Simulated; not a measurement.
## Single-point calculation, with input and output: MnO2

MnO2 (6 atoms in the cell), computed with DFT PBE+U, scalar-relativistic, plane waves, PAW, Ueff = 3.9 eV on Mn d, spin-polarised.

The structure derives from an entry of the Crystallography Open Database. Figures and captions count atoms from 1; the log counts them from 0 in places.

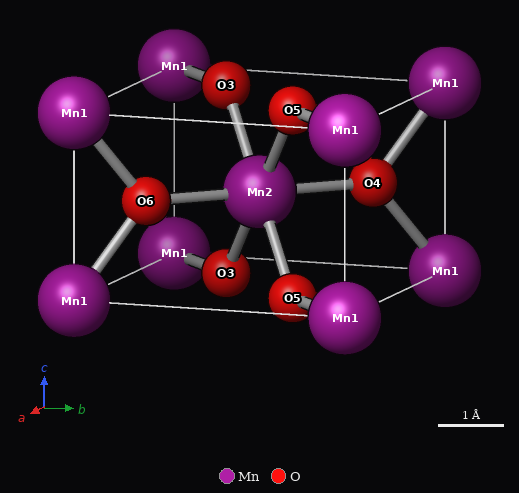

Figure 1. The input geometry (ball-and-stick view of the cell of the calculation, seen slightly off an axis; atoms are numbered from 1 in the order of the input). Near neighbours in the crystal (not all of them lie inside the picture): Mn has 6 O at 1.91 to 1.93 Å; O has 3 Mn at 1.91 to 1.93 Å.

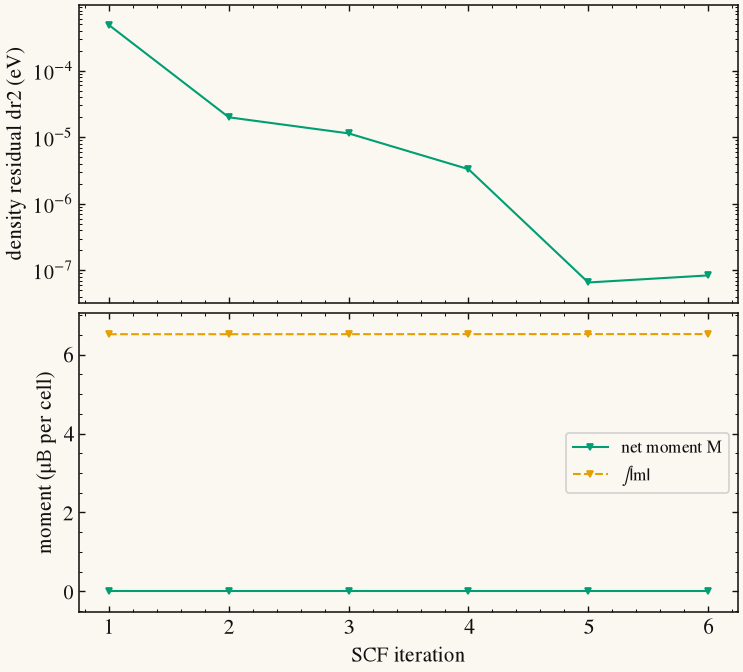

Figure 2. Convergence of the self-consistent field: density residual dr2 and magnetic moment against the SCF iteration. The residual falls almost steadily, with no more than small rises. The net moment stays at 0.0 μB per cell.

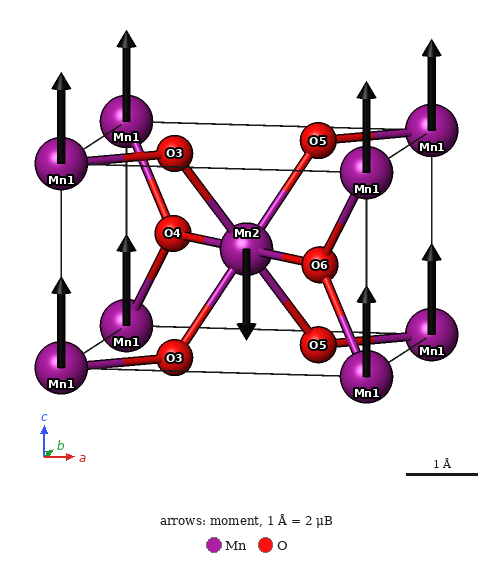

Figure 3. Magnetic moments of the sites as black arrows (ball-and-stick view of the cell of the calculation, seen slightly off an axis; atoms are numbered from 1 in the order of the input); small moments hardly show. The run is collinear, so the axis drawn is arbitrary. Site moments: Mn1 (2.65 μB); Mn2 (−2.65 μB). They are counted near the atoms and needn't add up to the moment of the cell.

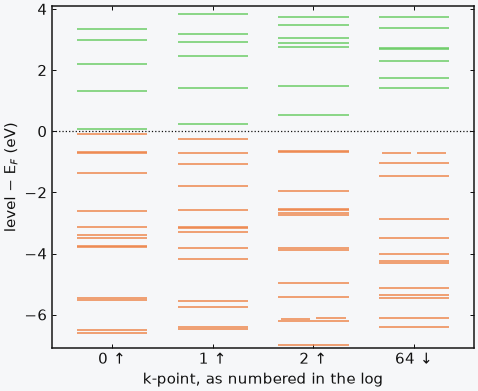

Figure 4. Kohn–Sham levels near the Fermi level (dotted) at the few k-points that the log prints; levels within 0.02 eV of each other stand side by side. Among these points the highest filled and lowest empty levels are 0.18 eV apart, which is the gap on the mesh.

The input that produced these results follows, with the program's output.

**Input**
```yaml
crystal:
  lattice:
    - [4.4551877328, 0.0, 0.0]
    - [0.0, 4.4551877328, 0.0]
    - [0.0, 0.0, 2.9425186906]
  atoms:
    - { symbol: Mn, position: [0.0, 0.0, 0.0], spin: 3.0 }
    - { symbol: Mn, position: [0.5, 0.5, 0.5], spin: -3.0 }
    - { symbol: O, position: [0.3060671839, 0.3060671839, 0.0] }
    - { symbol: O, position: [0.1939328161, 0.8060671839, 0.5] }
    - { symbol: O, position: [0.6939328161, 0.6939328161, 0.0] }
    - { symbol: O, position: [0.8060671839, 0.1939328161, 0.5] }
basis:
  ecutwfc: 420
  ecutrho_ratio: 4
kpoints:
  mp_grid: { grid: [6, 6, 8] }
hamiltonian:
  xc: pbe
  hubbard: { sites: [{ species: Mn, l: d, u_eff: 3.9 }] }
scf:
  occupations: { method: gaussian, width: 0.05 }
  lower_state_search: "off"
output:
  forces: true
  stress: true
  eigenvalues: true
  populations: true
  hubbard: { sites: [{ species: Mn, l: d }] }
magnetization:
  spin_polarized: true
checkpoint:
  read: start.run
  write: ck
  compress: false
  write_wavefunctions: false
  write_every: 100000
```

Launch command:
```bash
dft run input.yaml --threads 8 --pin off --max-ram 22528MiB --backend cpu --events-out ev --progress --plain --runs-dir out
```

**Output**
```
Mn: projections on atomic orbitals take those of the free atom [Ne] 3s2 3p6 3d5 4s2, of charge +0.00 (hamiltonian.pseudopotentials.projection_atoms); the dataset's partial waves leave at most 9.0e-7 of an orbital's norm unspanned inside its sphere
O: projections on atomic orbitals take those of the free atom [He] 2s2 2p4, of charge +0.00 (hamiltonian.pseudopotentials.projection_atoms); the dataset's partial waves leave at most 1.9e-8 of an orbital's norm unspanned inside its sphere
Engine: dft, x86_64-unknown-linux-gnu
Pseudopotentials: kind: paw
Pseudopotential: Mn, paw, valence charge 15, recommended cutoff 420 eV (normal), Mn.paw
Pseudopotential: O, paw, valence charge 6, recommended cutoff 420 eV (normal), O.paw
Functional definition: PBE
  parameter kappa = 0.804
  parameter beta = 0.06672455060314922
  exchange = pbe_x(kappa = kappa, mu = beta*pi^2/3)
  correlation = pbe_c(beta = beta)
Crystal: 6 atoms, lattice volume = 58.405 Å³
Basis set: ecut = 420 eV, 1161 PW (Γ), exchange–correlation on 60×60×40 points (8 copies of the dense FFT grid, shifted against one another)
Bands: 36, of which v1, the nominal top of the filled ones, is band 27 counted from 1 (26 counted from 0)
Symmetry: 8 space group operations
Space group: Cmmm (ITA 65), of the structure as read, at distance tolerance 3.9e-5 Å
Magnetic group: BNS 136.498 (UNI 1158), of the structure as read, at distance tolerance 3.9e-5 Å
k-points: 65 of 288
Non-local potential: Mn, projectors of the file, l = 0: 3, l = 1: 2, l = 2: 3, l = 3: 1
Non-local potential: O, projectors of the file, l = 0: 2, l = 1: 2, l = 2: 1
PAW form: soft (Blöchl's): semilocal exchange-correlation on the pseudo side does not see the compensation charge
PAW one-centre angular grid: Mn, 590 points (default); XC on 64 Gauss nodes
PAW one-centre angular grid: O, 110 points (default); XC on 64 Gauss nodes
Initial density: read from a saved state, or passed on in memory by an earlier SCF of this step, an earlier step, the calling program or the single point that the run made first
Stability of the state it starts from, as read at its close in the collinear treatment: not read negative (Ritz values of 1 − χ₀K, real part plus size of imaginary part, from 0.47 to 0.49, by its mixing steps under the symmetry group of the SCF that read it); its run was given moments
Starting moments: Σ|m| = 6 μB on 2 of 6 sites; this step starts from the density that it was given
Initial wavefunctions: pseudopotential atomic-orbital guess
Functional: x = pbe(κ = 0.804, μ = 0.2195149727645171), c = pbe(β = 0.06672455060314922)
iter 1 solved again at ethr=7.99e-7 eV; its pass at ethr=3.10e-3 eV (dr2=4.31e-4 eV) is discarded
SCF iter   1: F=—  HF=-10062.268026 eV  |F-HF|=—  |Δ(HF+E_count)|=         —  Δρ=5.94e-4 (↑5.94e-4 ↓5.94e-4)  dr2=4.83e-4  dr2_m=4.61e-5  M=-0.000 μB ∫|m|=6.515 μB  β_m=0.30  ethr=7.99e-7  ⟨swp⟩=3.0  Hψ=27651  notcnv=0
preconditioner: auto → Resta (q_TF=auto, 2.693 Å⁻¹)  ε∞=8.0  [insulator: Δε(μ)=0.175 eV  Ē_g=11.335 eV  σ=0.050 eV  W_gap=0.99  n_scr=18 (ndim 8)  ℏωp=30.0 eV  f_vac=0.027  D(μ)=0.01/eV (n_scr^D=0)  ε∞_Penn≈8.0]
spin=Collinear: Resta preconditioning applied to the charge; magnetization (m = ρ↑ − ρ↓) channel mixes plain (no charge-response kernel on spin).
SCF iter   2: F=—  HF=-10062.268003 eV  |F-HF|=—  |Δ(HF+E_count)|=   2.32e-5  Δρ=2.96e-4 (↑2.95e-4 ↓2.96e-4)  dr2=1.99e-5  dr2_m=2.59e-5  M=-0.000 μB ∫|m|=6.515 μB  β_m=0.33  ethr=7.99e-7  ⟨swp⟩=2.1  Hψ=6472  notcnv=0
SCF iter   3: F=—  HF=-10062.268013 eV  |F-HF|=—  |Δ(HF+E_count)|=   1.01e-5  Δρ=2.30e-4 (↑2.30e-4 ↓2.30e-4)  dr2=1.14e-5  dr2_m=1.76e-5  M=-0.000 μB ∫|m|=6.516 μB  β_m=0.27  ethr=3.69e-8  ⟨swp⟩=2.0  Hψ=7081  notcnv=0
SCF iter   4: F=—  HF=-10062.268031 eV  |F-HF|=—  |Δ(HF+E_count)|=   1.80e-5  Δρ=1.43e-4 (↑1.43e-4 ↓1.43e-4)  dr2=3.31e-6  dr2_m=7.44e-6  M=-0.000 μB ∫|m|=6.517 μB  β_m=0.67  ethr=2.12e-8  ⟨swp⟩=1.8  Hψ=5841  notcnv=0
SCF iter   5: F=—  HF=-10062.268043 eV  |F-HF|=—  |Δ(HF+E_count)|=   1.25e-5  Δρ=1.32e-5 (↑1.32e-5 ↓1.32e-5)  dr2=6.57e-8  dr2_m=6.34e-8  M=-0.000 μB ∫|m|=6.518 μB  β_m=0.75  ethr=1.85e-10  ⟨swp⟩=4.3  Hψ=22521  notcnv=0
SCF iter   6: F=-10062.268043 eV  HF=-10062.268044 eV  |F-HF|=5.96e-8  |Δ(HF+E_count)|=   8.37e-8  Δρ=7.86e-6 (↑7.86e-6 ↓6.98e-6)  dr2=8.39e-8  dr2_m=5.68e-9  M=0.000 μB ∫|m|=6.518 μB  ethr=1.22e-10  ⟨swp⟩=4.6  Hψ=15648  notcnv=0
SCF 1 converged in 6 iterations: F = -10062.268043 eV  dr2 = 8.39e-8
  greatest PAW one-centre occupation: 1.000 electrons in one spin orbital (limit 2), on the Mn atom at site 0 (counted from 0), in its partial waves of l = 0
SCF converged after 6 iterations
Magnetization: 0.0000 μB (27.0000 up, 27.0000 down)
Absolute magnetization: 6.5374 μB (∫|ρ↑−ρ↓|, with the PAW one-centre terms)
Spin contamination: 3.1294 ħ² per cell (⟨S²⟩ above its minimum at these occupations)
Per-site moments (μB) at R_I (Å): [(2.6486135515702736, 0.7889024064780086), (-2.648612910477074, 0.7889024064780086), (-0.001751222848609476, 0.7889024064780086), (0.0017517912850361097, 0.7889024064780086), (-0.0017512228486095507, 0.7889024064780086), (0.0017517912850360728, 0.7889024064780086)]
Free energy (F): -10062.268043 eV
Harris-Foulkes:  -10062.268044 eV  (|F-HF|=5.96e-8)
Internal energy: -10062.268034 eV  (E = F + TS)
E sigma→0 (E₀):  -10062.268039 eV
Entropy (-TS):   -0.000009 eV (-0.002 meV/atom)
Fermi energy:    9.876552 eV
--- Per-component energies (eV) ---
  E_band       = -638.231179
  E_kinetic    = 1292.744578
  E_local      = -5563.807578  (includes V_loc(G=0)·N_el)
  E_nonlocal   = 665.055210
  E_hartree    = 2179.203240
  E_xc         = -519.588107
  E_vxc        = -663.811060  (∫ρ·V_xc dr)
  E_hubbard    = 4.949118  (on-site DFT+U / exact-exchange correction)
  E_vhub       = -9.511035  (the Hubbard potential's part of the band-sum identity)
  E_paw        = -3220.404708  (= ΣΔE_a)
  E_vpaw       = -717.302032  (= ΣTr[D̂ρ^β])
  E_aug_tail   = 0.009836  (compensation charges beyond the density's cutoff)
  E_ewald      = -4900.429623
  E_smearing   = -0.000009  (= −TS)
  E_closure    = 0.000000  (closes the sum)
  Σ components = -10062.268043   (vs F -10062.268043, Δ=0.00e0)
--- Forces (eV/Å), atoms counted from 1 ---
  atom   1  Mn     0.00000000     0.00000000     0.00000000
  atom   2  Mn     0.00000000     0.00000000     0.00000000
  atom   3  O      0.02541960     0.02541960     0.00000000
  atom   4  O     -0.02540877     0.02540877     0.00000000
  atom   5  O     -0.02541960    -0.02541960     0.00000000
  atom   6  O      0.02540877    -0.02540877     0.00000000
  max |Σ_I F_I| component: 6.94e-18 eV/Å
--- Stress (GPa, compression-positive) ---
       -2.594463      -0.000318       0.000000
       -0.000318      -2.594463       0.000000
        0.000000       0.000000      -3.044832
  P = ⅓ Tr σ = -2.7446 GPa (-27.446 kbar)
--- Band table (eV; the first three rows and the last of 130) ---
  k-point 0 ↑: bands = ["-72.4644", "-69.0499", "-41.1625", "-41.1149", "-41.0624", "-37.8468", "-37.7559", "-37.7414", "-9.4297", "-7.6719", "-7.3214", "-7.3147", "2.0528", "3.2860", "3.3657", "4.3429", "4.4108", "6.0857", "6.1337", "6.3856", "6.4859", "6.7296", "7.2796", "8.5175", "9.1616", "9.2109", "9.7888", "9.9643", "11.1937", "12.0719", "12.8726", "13.2399", "13.9666", "14.4407", "17.5143", "20.7728"]
  k-point 1 ↑: bands = ["-72.4634", "-69.0489", "-41.1744", "-41.1131", "-41.0615", "-37.8609", "-37.7549", "-37.7391", "-9.2903", "-7.6368", "-7.3481", "-7.3287", "2.2700", "3.4137", "3.4735", "4.1367", "4.3295", "5.7034", "6.0570", "6.5769", "6.7021", "6.7295", "7.3032", "8.0792", "8.8114", "9.1794", "9.6374", "10.1157", "11.2999", "12.3378", "12.8019", "13.0720", "13.7243", "14.2192", "18.0239", "21.3903"]
  k-point 2 ↑: bands = ["-72.4612", "-69.0466", "-41.2029", "-41.1089", "-41.0595", "-37.8949", "-37.7525", "-37.7334", "-8.9108", "-7.5859", "-7.4134", "-7.3636", "2.8690", "3.6831", "3.7395", "3.7586", "4.4443", "4.9067", "5.9856", "6.0615", "7.1368", "7.1871", "7.2955", "7.3457", "7.9260", "9.2006", "9.2406", "10.4114", "11.3642", "12.6386", "12.7809", "12.9194", "13.3655", "13.6272", "19.2845", "22.7899"]
  k-point 64 ↓: bands = ["-72.4584", "-69.0429", "-41.2425", "-41.1029", "-41.0567", "-37.9432", "-37.7495", "-37.7257", "-7.7794", "-7.7677", "-7.6307", "-7.5363", "2.7374", "3.4848", "3.7791", "4.4067", "4.5305", "4.7514", "5.5623", "5.6191", "5.8497", "6.3854", "7.0036", "8.4057", "8.8330", "9.1521", "9.1570", "11.2850", "11.6150", "12.1612", "12.5631", "12.6069", "13.2458", "13.6249", "21.6615", "21.7927"]
Occupation matrices written to [file]
--- Löwdin populations: 6 sites ---
  site symbol       q [e]    m [muB]
     0     Mn     13.5186     3.0036
     1     Mn     13.5186    -3.0036
     2      O      6.6880    -0.0060
     3      O      6.6880     0.0060
     4      O      6.6880    -0.0060
     5      O      6.6880     0.0060
  spilling = 0.003904 (of n_electrons = 54.000000)
--- Occupation matrices: 2 shells (run DFT+U table (all-electron-ortho-atomic); ε = 8.49e-3) ---
  Mn0 d_3D: site group D2h (mmm)
  Mn0 d_3D up     Tr n = 3.9909  λ = 0.503 0.513 0.990 0.992 0.993  [xy 0.70 Ag(1.00) | xz 0.50 B3g(1.00) | 3× x2-y2 0.33 Ag(0.33)]
  Mn0 d_3D dn     Tr n = 0.9859  λ = 0.073 0.137 0.154 0.302 0.320  [z2 0.71 Ag(1.00) | xz 0.50 B2g(1.00) | x2-y2 1.00 B1g(1.00) | xy 0.71 Ag(1.00) | xz 0.50 B3g(1.00)]
  Mn1 d_3D: site group D2h (mmm)
  Mn1 d_3D up     Tr n = 0.9859  λ = 0.073 0.137 0.154 0.302 0.320  [z2 0.71 Ag(1.00) | xz 0.50 B2g(1.00) | x2-y2 1.00 B1g(1.00) | xy 0.71 Ag(1.00) | xz 0.50 B3g(1.00)]
  Mn1 d_3D dn     Tr n = 3.9909  λ = 0.503 0.512 0.990 0.992 0.993  [xy 0.70 Ag(1.00) | xz 0.50 B3g(1.00) | 3× x2-y2 0.33 Ag(0.33)]
  Tr n, λ and their labels are of the run-group-symmetrised matrices; stabiliser: 16 of 32 elements of G0×{1,Θ} (closed), max defect 7.6e-6 at τ = 1.8e-3
```

**File populations.tsv**
```
# site	symbol	l	j	q_up	q_dn
# orbitals = lowdin
# n_electrons = 54.000000
# spilling = 0.003904
# projection_atom_Mn: [Ne] 3s2 3p6 3d5 4s2
# projection_atom_O: [He] 2s2 2p4
0	Mn	0_3S	-	0.999392	0.999458
0	Mn	0_4S	-	0.216387	0.199759
0	Mn	1_3P	-	2.997422	2.997425
0	Mn	2_3D	-	4.047925	1.060865
1	Mn	0_3S	-	0.999458	0.999392
1	Mn	0_4S	-	0.199759	0.216387
1	Mn	1_3P	-	2.997425	2.997422
1	Mn	2_3D	-	1.060854	4.047917
2	O	0_2S	-	0.898418	0.900823
2	O	1_2P	-	2.442574	2.446179
3	O	0_2S	-	0.900822	0.898417
3	O	1_2P	-	2.446173	2.442567
4	O	0_2S	-	0.898418	0.900823
4	O	1_2P	-	2.442574	2.446179
5	O	0_2S	-	0.900822	0.898417
5	O	1_2P	-	2.446173	2.442567
```

**Key numbers**

| quantity | value |
| --- | --- |
| outcome | converged |
| space group (tolerance 0.01 Å) | P4₂/mnm (136) |
| electrons treated | 54 |
| free energy | −10062.2680 eV |
| Fermi energy | 9.877 eV |
| gap on the k-point mesh | 0.18 eV |
| net moment of the cell | 0.00 μB |
| integrated absolute moment | 6.54 μB |
| pressure | −2.74 GPa |
| largest force (length of the vector) | 0.036 eV/Å |
| hardware | 8 threads of Intel Xeon @ 2.90GHz (Ice Lake), 192 GiB of memory available, shared host |
| wall time | 5.1 s (CPU time 32 s) |
| peak memory | 0.7 GiB |
